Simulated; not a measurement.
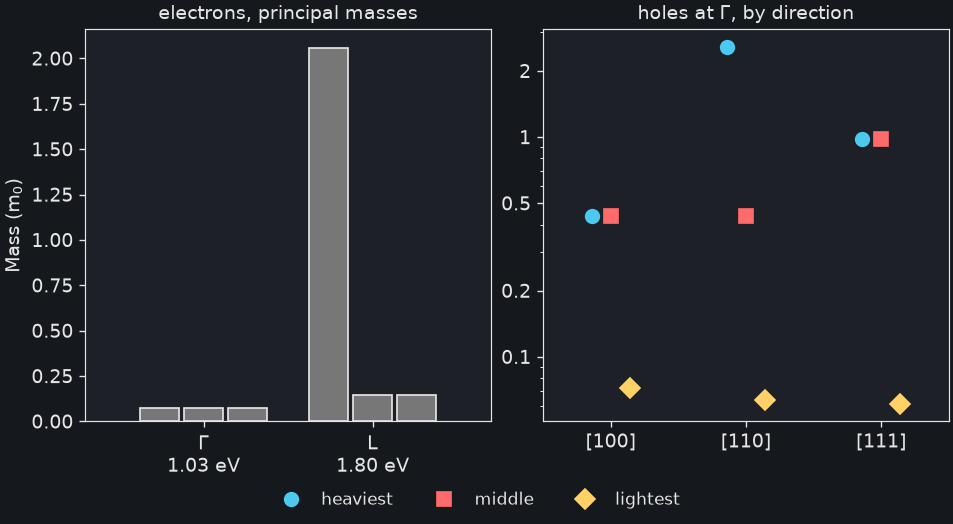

Effective masses at the band extrema of zincblende InP, space group F-43m (No. 216), 2 atoms in the primitive cell, in a cell relaxed beforehand (cubic a = 5.907 Å), in units of the free-electron mass, from finite differences of the levels. Left, the three principal masses of each conduction valley, with its energy above the valence top; right, the masses of the bands that meet at the valence top.

Computed with an electronic-structure code: r2SCAN, all-electron LAPW, no spin polarisation, no spin-orbit coupling, 6×6×6 k mesh.

Question: What are the masses of the lowest valley?

Answer: It lies at Γ, 1.03 eV above the valence top, and is isotropic with m* = 0.0729.

Question: How do the hole masses depend on direction?

Answer: Along [100] 0.438, 0.438 and 0.0725; along [110] 2.57, 0.438 and 0.0637; along [111] 0.979, 0.979 and 0.0613.

```
valley  energy (eV)  valleys      m1      m2      m3
     Γ         1.03        1  0.0729  0.0729  0.0729
     L         1.80        4    2.06   0.145   0.145
```

Spin-orbit coupling is left out, which matters for In. LDA, GGA and most meta-GGA functionals understate gaps. Without spin-orbit coupling the bands that meet at the top aren't the heavy and light holes of experiment. An understated gap makes light masses too light.

Run time: the run behind this (2 atoms in its input) took 15 s on one thread of Arm Neoverse V1, with a peak memory of 0.29 GiB. Launch command: `dft run input.yaml --threads 1 --pin off --max-ram 3072MiB --backend cpu --events-out ev --progress --plain --runs-dir out`. The host was shared with other jobs. The program was a development build.
